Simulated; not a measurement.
**O_i (6-fold void) (0) in a 96-atom cell of HfO2 (P2_1/c)**

Wanted: the geometry of O_i (6-fold void) at charge 0 in HfO2 (P2_1/c), and the states that it brings. We take a cell of 96 host atoms with 1 O put in.

Program: an electronic-structure code. Level of theory: plane-wave PAW DFT, r2SCAN; relaxation and single points of a defect supercell. Results are calculated unless marked as measured.

**1. The starting structure**

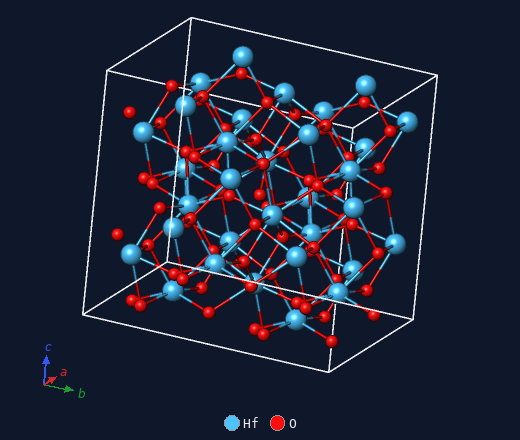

The starting structure, seen from a free direction (hafnium blue, oxygen red). Bonds to atoms that aren't drawn are left out.

The cell holds 97 atoms: 32 Hf and 65 O. Cell: a = 10.229 Å, b = 10.363 Å, c = 10.593 Å, α = 90.0°, β = 99.5°, γ = 90.0°. It derives from HfO2 (space group P2_1/c). Nearest the centre at fractional (0.435, 0.235, 0.483): O97 at 0.00 Å, O11 at 2.00 Å, Hf15 at 2.02 Å, O19 at 2.02 Å, O60 at 2.04 Å, O22 at 2.13 Å, O69 at 2.21 Å, O5 at 2.58 Å.

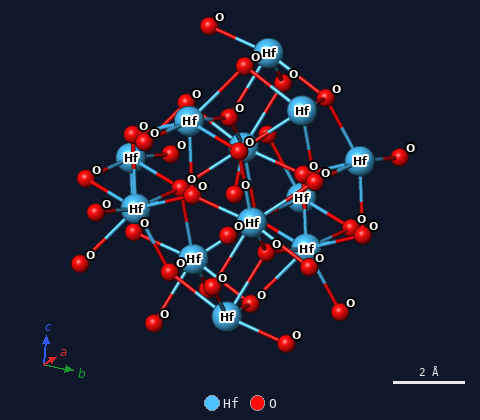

The atoms within 5 Å of the centre.

The host's dielectric constants go in as inputs: principal values (4.69, 5.07, 5.10) for the electrons alone, principal values (14.94, 18.84, 20.97) with the ions, from a response run on this crystal (DFPT, PBEsol) at that run's own cell.

The cell's shortest repeat is 10.2 Å.

**2. Relaxation, r2SCAN**

Each atom starts 0.05 Å or so off its site in a random direction. Forces are taken at one point at (¼, ¼, ¼).

q0.relax/input.yaml

```yaml
crystal:
  lattice:
    - [5.1147261, 0.0, 0.00439019]
    - [0.0, 5.18131446, 0.0]
    - [-0.87521973, 0.0, 5.22383692]
  atoms:
    - { symbol: Hf, position: [0.27617736, 0.45817268, 0.70826145] }
    - { symbol: Hf, position: [0.72382264, 0.95817268, 0.79173855] }
    - { symbol: Hf, position: [0.72382264, 0.54182732, 0.29173855] }
    - { symbol: Hf, position: [0.27617736, 0.04182732, 0.20826145] }
    - { symbol: O, position: [0.44799702, 0.74237159, 0.97842199] }
    - { symbol: O, position: [0.55200298, 0.24237159, 0.52157801] }
    - { symbol: O, position: [0.55200298, 0.25762841, 0.02157801] }
    - { symbol: O, position: [0.44799702, 0.75762841, 0.47842199] }
    - { symbol: O, position: [0.06994267, 0.3334755, 0.34426316] }
    - { symbol: O, position: [0.93005733, 0.8334755, 0.15573684] }
    - { symbol: O, position: [0.93005733, 0.6665245, 0.65573684] }
    - { symbol: O, position: [0.06994267, 0.1665245, 0.84426316] }
  supercell: [2, 2, 2]
  defects:
    - { interstitial: { symbol: O, position: [0.434648, 0.235182, 0.483403] } }
basis:
  ecutwfc: 500
  xc_grid: 2
hamiltonian:
  xc: r2scan
  pseudopotentials: { kind: paw, paw: { folder: soft_1 } }
kpoints:
  mp_grid: { grid: [1, 1, 1], shift: [0.25, 0.25, 0.25] }
scf:
  occupations: { method: fixed }
  max_iter: 100
output:
  forces: true
  charged_corrections:
    epsilon: [[5.04, 0.0, 0.14], [0.0, 5.07, 0.0], [0.14, 0.0, 4.75]]
    static_epsilon: [[20.65, 0.0, 1.35], [0.0, 18.84, 0.0], [1.35, 0.0, 15.26]]
relax:
  f_tol: 0.02
  max_steps: 80
  random_displacement: { amplitude: 0.05, seed: 5899 }
checkpoint:
  write: "../q0.relax.run"
  compress: false
  write_wavefunctions: true
  write_every: 100000
```

Command:

```bash
$ dft run input.yaml --threads 5 --pin off --max-ram 37683MiB --backend cuda --events-out ev --progress --plain --runs-dir out
```

Numbers of over 12 decimals in the logs are rounded to 6 here.

Output:

```text
[... repeated set-up lines and file paths are left out, and long positions are rounded to six places ...]
Engine: dft, x86_64-unknown-linux-gnu
Pseudopotentials: kind: paw
Pseudopotential: Hf, paw, valence charge 26, recommended cutoff 500 eV (meta_gga), soft_1/Hf.paw
Pseudopotential: O, paw, valence charge 6, recommended cutoff 500 eV (meta_gga), soft_1/O.paw
Functional definition: r2SCAN
  parameter k0 = 0.174
  parameter k1 = 0.065
  parameter a1 = 4.9479
  exchange = r2scan_x(k0 = k0, k1 = k1, a1 = a1)
  correlation = r2scan_c
device memory: the entry about to start is reckoned to put 7.4 GiB on a device that reports 67.2 GiB free
GPU FFT provider: cuFFT
GPU libraries: cuBLAS 13.8.2, cuFFT 12.4.0, cuSOLVER 12.3.4
Crystal: 97 atoms, lattice volume = 1107.655 Å³
Basis set: ecut = 500 eV, 28081 PW (Γ), exchange–correlation on 150×160×160 points (8 copies of the dense FFT grid, shifted against one another)
Bands: 734, of which v1, the nominal top of the filled ones, is band 611 counted from 1 (610 counted from 0)
Symmetry: 1 space group operations
k-points: 1
Non-local potential: Hf, projectors of the file, l = 0: 3, l = 1: 2, l = 2: 2, l = 3: 3
Non-local potential: O, projectors of the file, l = 0: 2, l = 1: 2, l = 2: 1
PAW form: soft (Blöchl's): semilocal exchange-correlation on the pseudo side does not see the compensation charge
PAW frozen core: Hf, regenerated for the run's functional (the file was generated under x = pbe(κ = 0.804, μ = 0.219515), c = pbe(β = 0.066725))
PAW frozen core: O, regenerated for the run's functional (the file was generated under x = pbe(κ = 0.804, μ = 0.219515), c = pbe(β = 0.066725))
PAW one-centre angular grid: Hf, 974 points (default); XC on 224 Gauss nodes
PAW one-centre angular grid: O, 302 points (default); XC on 160 Gauss nodes
Initial density: superposition of atomic densities (chi_scale 0.1, normalization cell, long waves kept (reshape's long-wave potential 0.32 eV rms))
Initial wavefunctions: pseudopotential atomic-orbital guess
GPU buffer pool allocated for 480000 grid points (all kernels)
GPU transforms: local potential: pruned to the plane-wave sphere, on 75×75×80; band sums: pruned to the plane-wave sphere, on 75×80×80
Functional: x = r2scan, c = r2scan; τ floored in thin density (d = 2e-4 eV/Å³)
SCF iter   1: F=—  HF=-540642.278052 eV  |F-HF|=—  |Δ(HF+E_count)|=         —  Δρ=9.84e-2  dr2=1.07e2  dr2_τ=5.97e0  ethr=3.10e-3  ⟨swp⟩=4.0  Hψ=1978  notcnv=0  defer=119
preconditioner: auto → Resta (q_TF=auto, 2.773 Å⁻¹)  ε∞=4.6  [insulator: Δε(μ)=0.173 eV  Ē_g=20.036 eV  n_scr=414 (ndim 8)  ℏωp=38.0 eV  f_vac=0.008  ε∞_Penn≈4.6]
SCF iter   2: F=—  HF=-540630.599727 eV  |F-HF|=—  |Δ(HF+E_count)|=    1.17e1  Δρ=5.29e-2  dr2=2.57e1  dr2_τ=2.82e0  ethr=3.10e-3  ⟨swp⟩=4.0  Hψ=1436  notcnv=0  defer=120
SCF iter   3: F=—  HF=-540628.018472 eV  |F-HF|=—  |Δ(HF+E_count)|=    2.58e0  Δρ=3.01e-2  dr2=8.91e0  dr2_τ=6.48e-1  ethr=2.10e-3  ⟨swp⟩=5.0  Hψ=1307  notcnv=0  defer=119
SCF iter   4: F=—  HF=-540627.558301 eV  |F-HF|=—  |Δ(HF+E_count)|=   4.60e-1  Δρ=1.30e-2  dr2=1.40e0  dr2_τ=1.86e-1  ethr=7.29e-4  ⟨swp⟩=3.0  Hψ=1431  notcnv=0  defer=119
SCF iter   5: F=—  HF=-540627.524765 eV  |F-HF|=—  |Δ(HF+E_count)|=   3.35e-2  Δρ=7.19e-3  dr2=4.94e-1  dr2_τ=4.21e-2  ethr=1.14e-4  ⟨swp⟩=3.0  Hψ=1104  notcnv=0  defer=121
SCF iter   6: F=—  HF=-540627.533167 eV  |F-HF|=—  |Δ(HF+E_count)|=   8.40e-3  Δρ=4.52e-3  dr2=1.80e-1  dr2_τ=1.80e-2  ethr=4.04e-5  ⟨swp⟩=3.0  Hψ=1301  notcnv=0  defer=121
SCF iter   7: F=—  HF=-540627.516959 eV  |F-HF|=—  |Δ(HF+E_count)|=   1.62e-2  Δρ=1.12e-3  dr2=1.66e-2  dr2_τ=1.45e-3  ethr=1.47e-5  ⟨swp⟩=3.0  Hψ=1102  notcnv=0  defer=121
SCF iter   8: F=—  HF=-540627.524100 eV  |F-HF|=—  |Δ(HF+E_count)|=   7.14e-3  Δρ=7.51e-4  dr2=4.82e-3  dr2_τ=3.69e-4  ethr=1.36e-6  ⟨swp⟩=3.0  Hψ=1103  notcnv=0  defer=121
SCF iter   9: F=—  HF=-540627.517563 eV  |F-HF|=—  |Δ(HF+E_count)|=   6.54e-3  Δρ=3.08e-4  dr2=9.28e-4  dr2_τ=8.25e-5  ethr=3.94e-7  ⟨swp⟩=2.0  Hψ=1099  notcnv=0  defer=119
SCF iter  10: F=—  HF=-540627.517950 eV  |F-HF|=—  |Δ(HF+E_count)|=   3.87e-4  Δρ=3.16e-4  dr2=8.66e-4  dr2_τ=8.13e-5  ethr=7.60e-8  ⟨swp⟩=3.0  Hψ=1228  notcnv=0  defer=119
SCF iter  11: F=—  HF=-540627.517774 eV  |F-HF|=—  |Δ(HF+E_count)|=   1.76e-4  Δρ=7.96e-5  dr2=5.30e-5  dr2_τ=5.46e-6  ethr=7.09e-8  ⟨swp⟩=2.0  Hψ=1099  notcnv=0  defer=119
SCF iter  12: F=-540627.517780 eV  HF=-540627.517777 eV  |F-HF|=2.54e-6  |Δ(HF+E_count)|=   3.64e-6  Δρ=2.47e-5  dr2=5.30e-6  dr2_τ=4.89e-7  ethr=8.18e-10  ⟨swp⟩=3.0  Hψ=2575  notcnv=0
SCF 1 converged in 12 iterations: F = -540627.517780 eV  dr2 = 5.30e-6
  greatest PAW one-centre occupation: 0.999 electrons in one spin orbital (limit 2), on the Hf atom at site 49 (counted from 0), in its partial waves of l = 3
relax step   1: F+E_penalty+E_count = -540627.51777973 eV  Δ(F+E_penalty+E_count) = +0.000e0 eV  max|allowed force component| = 2.954e0 eV/Å  Δτ_max = 0.0000 Å  (12 SCF iters, dr2 threshold 1.00e-5 eV, accepted)
[... the SCF cycles and remarks between the steps are left out from here to the last step ...]
relax step   2: F+E_penalty+E_count = -540630.54069134 eV  Δ(F+E_penalty+E_count) = -3.023e0 eV  max|allowed force component| = 8.928e-1 eV/Å  Δτ_max = 0.1977 Å  (8 SCF iters, dr2 threshold 1.00e-4 eV, accepted)
relax step   3: F+E_penalty+E_count = -540631.30768914 eV  Δ(F+E_penalty+E_count) = -7.670e-1 eV  max|allowed force component| = 9.863e-1 eV/Å  Δτ_max = 0.2000 Å  (8 SCF iters, dr2 threshold 4.98e-5 eV, accepted)
relax step   4: F+E_penalty+E_count = -540632.00719513 eV  Δ(F+E_penalty+E_count) = -6.995e-1 eV  max|allowed force component| = 1.659e0 eV/Å  Δτ_max = 0.1951 Å  (7 SCF iters, dr2 threshold 8.88e-5 eV, accepted)
relax step   5: F+E_penalty+E_count = -540632.60042920 eV  Δ(F+E_penalty+E_count) = -5.932e-1 eV  max|allowed force component| = 1.583e0 eV/Å  Δτ_max = 0.1942 Å  (6 SCF iters, dr2 threshold 1.00e-4 eV, accepted)
relax step   6: F+E_penalty+E_count = -540632.76137961 eV  Δ(F+E_penalty+E_count) = -1.610e-1 eV  max|allowed force component| = 2.588e0 eV/Å  Δτ_max = 0.1950 Å  (7 SCF iters, dr2 threshold 1.00e-4 eV, accepted)
relax step   7: F+E_penalty+E_count = -540632.94018774 eV  Δ(F+E_penalty+E_count) = -1.788e-1 eV  max|allowed force component| = 1.098e0 eV/Å  Δτ_max = 0.2000 Å  (6 SCF iters, dr2 threshold 1.00e-4 eV, accepted)
relax step   8: F+E_penalty+E_count = -540632.89728389 eV  Δ(F+E_penalty+E_count) = +4.290e-2 eV  max|allowed force component| = 1.249e0 eV/Å  Δτ_max = 0.2000 Å  (7 SCF iters, dr2 threshold 1.00e-4 eV, rejected (line search))
relax step   9: F+E_penalty+E_count = -540633.10124479 eV  Δ(F+E_penalty+E_count) = -1.611e-1 eV  max|allowed force component| = 4.131e-1 eV/Å  Δτ_max = 0.1000 Å  (10 SCF iters, accepted)
relax step  10: F+E_penalty+E_count = -540633.13760329 eV  Δ(F+E_penalty+E_count) = -3.636e-2 eV  max|allowed force component| = 3.007e-1 eV/Å  Δτ_max = 0.0975 Å  (6 SCF iters, dr2 threshold 2.41e-5 eV, accepted)
relax step  11: F+E_penalty+E_count = -540633.19517850 eV  Δ(F+E_penalty+E_count) = -5.758e-2 eV  max|allowed force component| = 2.427e-1 eV/Å  Δτ_max = 0.1500 Å  (7 SCF iters, dr2 threshold 1.28e-5 eV, accepted)
relax step  12: F+E_penalty+E_count = -540633.27131691 eV  Δ(F+E_penalty+E_count) = -7.614e-2 eV  max|allowed force component| = 3.788e-1 eV/Å  Δτ_max = 0.1951 Å  (7 SCF iters, dr2 threshold 3.12e-5 eV, accepted)
relax step  13: F+E_penalty+E_count = -540633.30616851 eV  Δ(F+E_penalty+E_count) = -3.485e-2 eV  max|allowed force component| = 7.909e-1 eV/Å  Δτ_max = 0.1954 Å  (6 SCF iters, dr2 threshold 9.34e-5 eV, accepted)
relax step  14: F+E_penalty+E_count = -540633.34724892 eV  Δ(F+E_penalty+E_count) = -4.108e-2 eV  max|allowed force component| = 2.531e-1 eV/Å  Δτ_max = 0.2000 Å  (6 SCF iters, dr2 threshold 1.00e-4 eV, accepted)
relax step  15: F+E_penalty+E_count = -540633.36282766 eV  Δ(F+E_penalty+E_count) = -1.558e-2 eV  max|allowed force component| = 1.528e-1 eV/Å  Δτ_max = 0.1004 Å  (7 SCF iters, dr2 threshold 6.56e-6 eV, accepted)
relax step  16: F+E_penalty+E_count = -540633.36475779 eV  Δ(F+E_penalty+E_count) = -1.930e-3 eV  max|allowed force component| = 5.592e-2 eV/Å  Δτ_max = 0.0138 Å  (5 SCF iters, dr2 threshold 2.39e-6 eV, accepted)
relax step  17: F+E_penalty+E_count = -540633.36504515 eV  Δ(F+E_penalty+E_count) = -2.874e-4 eV  max|allowed force component| = 1.211e-2 eV/Å  Δτ_max = 0.0108 Å  (6 SCF iters, dr2 threshold 4.19e-7 eV, accepted)
iter 1 solved again at ethr=7.63e-12 eV; its pass at ethr=3.10e-3 eV (dr2=9.33e-8 eV) is discarded
SCF iter   1: F=—  HF=-540633.365045 eV  |F-HF|=—  |Δ(HF+E_count)|=         —  Δρ=3.34e-6  dr2=9.31e-8  dr2_τ=1.06e-8  ethr=7.63e-12  ⟨swp⟩=2.0  Hψ=2526  notcnv=0  defer=119
SCF iter   2: F=-540633.365045 eV  HF=-540633.365045 eV  |F-HF|=4.66e-9  |Δ(HF+E_count)|=   6.98e-9  Δρ=1.58e-6  dr2=2.40e-8  dr2_τ=2.29e-9  ethr=7.62e-12  ⟨swp⟩=4.0  Hψ=2368  notcnv=0
SCF 18 converged in 2 iterations: F = -540633.365045 eV  dr2 = 2.40e-8
relax step  18: F+E_penalty+E_count = -540633.36504518 eV  Δ(F+E_penalty+E_count) = -3.318e-8 eV  max|allowed force component| = 1.205e-2 eV/Å  Δτ_max = 0.0000 Å  (2 SCF iters, accepted)
NSCF: frozen V_eff on 1 k-points
the band table was solved once a step of the walk had ended and its energy, with any forces and stress, was formed, with the checks that follow a solve (2982 applications of the Hamiltonian). They found nothing against the state; [...]
iter 1 solved again at ethr=1.97e-12 eV; its pass at ethr=3.10e-3 eV (dr2=2.41e-8 eV) is discarded
SCF iter   1: F=—  HF=-540633.365045 eV  |F-HF|=—  |Δ(HF+E_count)|=         —  Δρ=1.58e-6  dr2=2.40e-8  dr2_τ=2.29e-9  ethr=1.97e-12  ⟨swp⟩=2.0  Hψ=2650  notcnv=0
SCF iter   2: F=-540633.365045 eV  HF=-540633.365045 eV  |F-HF|=3.38e-9  |Δ(HF+E_count)|=   4.77e-9  Δρ=9.99e-7  dr2=1.13e-8  dr2_τ=4.87e-10  ethr=1.97e-12  ⟨swp⟩=3.0  Hψ=1960  notcnv=0
SCF 19 converged in 2 iterations: F = -540633.365045 eV  dr2 = 1.13e-8
NSCF: frozen V_eff on 1 k-points
the band table was solved once a step of the walk had ended and its energy, with any forces and stress, was formed, with the checks that follow a solve (2236 applications of the Hamiltonian). They found nothing against the state; [...]
SCF converged after 2 iterations
Free energy (F): -540633.365045 eV
Harris-Foulkes:  -540633.365045 eV  (|F-HF|=3.38e-9)
Internal energy: -540633.365045 eV  (E = F + TS)
E sigma→0 (E₀):  -540633.365045 eV
Fermi energy:    12.759856 eV
--- Per-component energies (eV) ---
  E_band       = -2142.872905
  E_kinetic    = 24034.370883
  E_local      = -236177.295608  (includes V_loc(G=0)·N_el)
  E_nonlocal   = 5325.988841
  E_hartree    = 112285.848485
  E_xc         = -12703.966465
  E_vxc        = -15650.352841  (∫ρ·V_xc dr)
  E_paw        = -257867.951560  (= ΣΔE_a)
  E_vpaw       = -5113.997017  (= ΣTr[D̂ρ^β])
  E_aug_tail   = 0.020422  (compensation charges beyond the density's cutoff)
  E_vtau       = 866.696615  (kinetic-family band-sum trace: ∫τ·v_τ [+ j·A + Jᵃ·Aᵃ] dr)
  E_ewald      = -175538.593602
  E_core_change = 8.213559  (= ΣΔE_core)
  E_smearing   = -0.000000  (= −TS)
  E_closure    = -0.000000  (closes the sum)
  Σ components = -540633.365045   (vs F -540633.365045, Δ=0.00e0)
--- Forces (eV/Å), atoms counted from 1 ---
  atom   1  Hf     0.00340523     0.00256906    -0.00152225
  atom   2  Hf     0.00705365     0.00145944    -0.00429517
  [... 2 atoms left out ...]
  atom   5  O     -0.00471834    -0.00282883     0.00999090
  [... 5 atoms left out ...]
  atom  11  O      0.00269099    -0.00566901    -0.00474952
  [... 3 atoms left out ...]
  atom  15  Hf    -0.00436508    -0.00107403    -0.00720829
  [... 3 atoms left out ...]
  atom  19  O      0.00018734    -0.00003979     0.00302668
  [... 2 atoms left out ...]
  atom  22  O      0.00252191    -0.00518620    -0.00179853
  [... 26 atoms left out ...]
  atom  49  Hf    -0.01204943     0.00601117    -0.00180027
  [... 10 atoms left out ...]
  atom  60  O      0.00140663    -0.00152777     0.00376016
  [... 8 atoms left out ...]
  atom  69  O      0.00234014    -0.00138851     0.00147882
  [... 27 atoms left out ...]
  atom  97  O     -0.00125712     0.00283599     0.00820929
  max |Σ_I F_I| component: 2.84e-3 eV/Å
--- Band table (eV) ---
  k-point 0: bands = ["-49.5145", "-49.4800", "-49.4369", "-49.3318", [... 726 left out ...] "21.9421", "21.9691", "21.9823", "22.0196"]
--- Relaxed structure (18 steps of the walk, 17 accepted, 0 SCFs on fresh bases) ---
  F+E_penalty+E_count = -540633.36504518 eV   max|allowed force component| = 1.205e-2 eV/Å
  atoms:
    - { symbol: Hf, position: [0.137952, 0.226957, 0.353339] }
    - { symbol: Hf, position: [0.358839, 0.476917, 0.391250] }
    [... 2 atoms left out ...]
    - { symbol: O, position: [0.227381, 0.370578, 0.488623] }
    [... 5 atoms left out ...]
    - { symbol: O, position: [0.467130, 0.337448, 0.315410] }
    [... 3 atoms left out ...]
    - { symbol: Hf, position: [0.359084, 0.263259, 0.651642] }
    [... 3 atoms left out ...]
    - { symbol: O, position: [0.273770, 0.127788, 0.510217] }
    [... 2 atoms left out ...]
    - { symbol: O, position: [0.439829, 0.462482, 0.627998] }
    [... 26 atoms left out ...]
    - { symbol: Hf, position: [0.637747, 0.228943, 0.351125] }
    [... 10 atoms left out ...]
    - { symbol: O, position: [0.533291, 0.086134, 0.422462] }
    [... 8 atoms left out ...]
    - { symbol: O, position: [0.531748, 0.156591, 0.679322] }
    [... 27 atoms left out ...]
    - { symbol: O, position: [0.486629, 0.365773, 0.542995] }
```

Elapsed: 44 s, on 1 × NVIDIA H100 80GB HBM3 with 5 threads of AMD EPYC 7R13 (Zen 3), shared host; peak memory 2.7 GiB; 66 s of CPU time.

Relaxation path:

| step | energy less that of the first step (eV) | largest force component (eV/Å) |
| --- | --- | --- |
| 1 | 0.0000 | 2.9542 |
| 2 | -3.0229 | 0.8928 |
| 3 | -3.7899 | 0.9863 |
| 4 | -4.4894 | 1.6593 |
| 5 | -5.0826 | 1.5829 |
| 6 | -5.2436 | 2.5875 |
| 7 | -5.4224 | 1.0980 |
| 8 | -5.3795 | 1.2486 |
| 9 | -5.5835 | 0.4131 |
| 10 | -5.6198 | 0.3007 |
| 11 | -5.6774 | 0.2427 |
| 12 | -5.7535 | 0.3788 |
| 13 | -5.7884 | 0.7909 |
| 14 | -5.8295 | 0.2531 |
| 15 | -5.8450 | 0.1528 |
| 16 | -5.8470 | 0.0559 |
| 17 | -5.8473 | 0.0121 |
| 18 | -5.8473 | 0.0120 |

Relaxation step 8 was tried and not accepted.

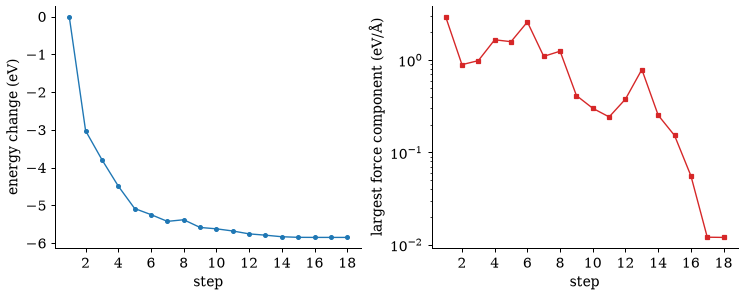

Energy and largest force along the relaxation.

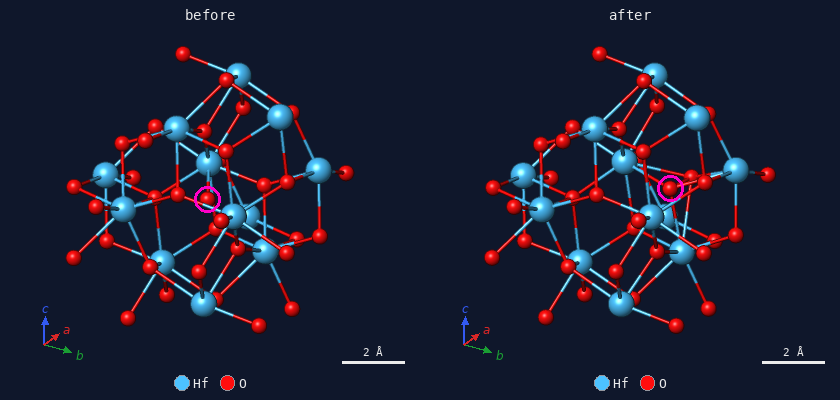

Before and after: the atoms that start within 5 Å of the centre. O97, which moves most, is ringed if it is among them.

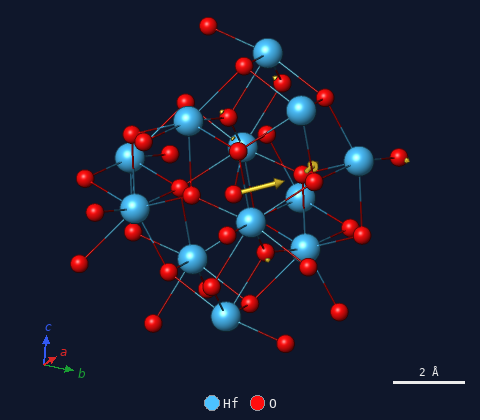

Displacements in the relaxation from the typed sites near the centre, scaled; the longest in the cell stands for 1.55 Å.

The atoms that moved most (Å, from the sites as typed, ahead of the random displacement):

| atom | dx | dy | dz | length |
| --- | --- | --- | --- | --- |
| O97 | 0.428 | 1.354 | 0.625 | 1.551 |
| O22 | -0.345 | 0.475 | 0.525 | 0.787 |
| O93 | 0.099 | 0.132 | -0.053 | 0.174 |
| O23 | -0.048 | -0.126 | 0.075 | 0.154 |
| O11 | 0.044 | 0.044 | -0.129 | 0.143 |
| O69 | -0.045 | -0.104 | 0.077 | 0.137 |
| Hf15 | -0.038 | -0.079 | 0.062 | 0.107 |
| O96 | 0.020 | -0.042 | -0.056 | 0.073 |

The largest force component ends at 0.0120 eV/Å, within the tolerance of 0.02 eV/Å. The energy fell by 5.85 eV, counted from the randomly displaced start.

Neighbours of O97 at the end:

| atom | distance (Å) |
| --- | --- |
| O22 | 1.479 |
| Hf15 | 2.156 |
| Hf2 | 2.220 |
| Hf88 | 2.261 |
| O11 | 2.404 |
| O69 | 2.604 |
| O5 | 2.620 |
| O84 | 2.630 |
| O53 | 2.639 |

Among the atoms that came to bonding distance: O22–O97 1.48 Å (from 2.13).

[end of part 1 of 2]

[Logs are printed without paths, hosts, clocks, repeated set-up lines and the standing remarks that a program may print on its own settings, such as how far it seeks lower states.]

[Hosts, paths, dates, database ids (printed as entryN), source tags and the programs' standing remarks are cut or masked in the printed files.]

[A defect's name tells the site on which it was built; relaxed atoms can leave that site.]

[For some hosts the program warned that the k-mesh of the response run may be too coarse for force constants and the static dielectric constant; such warnings are not shown here.]
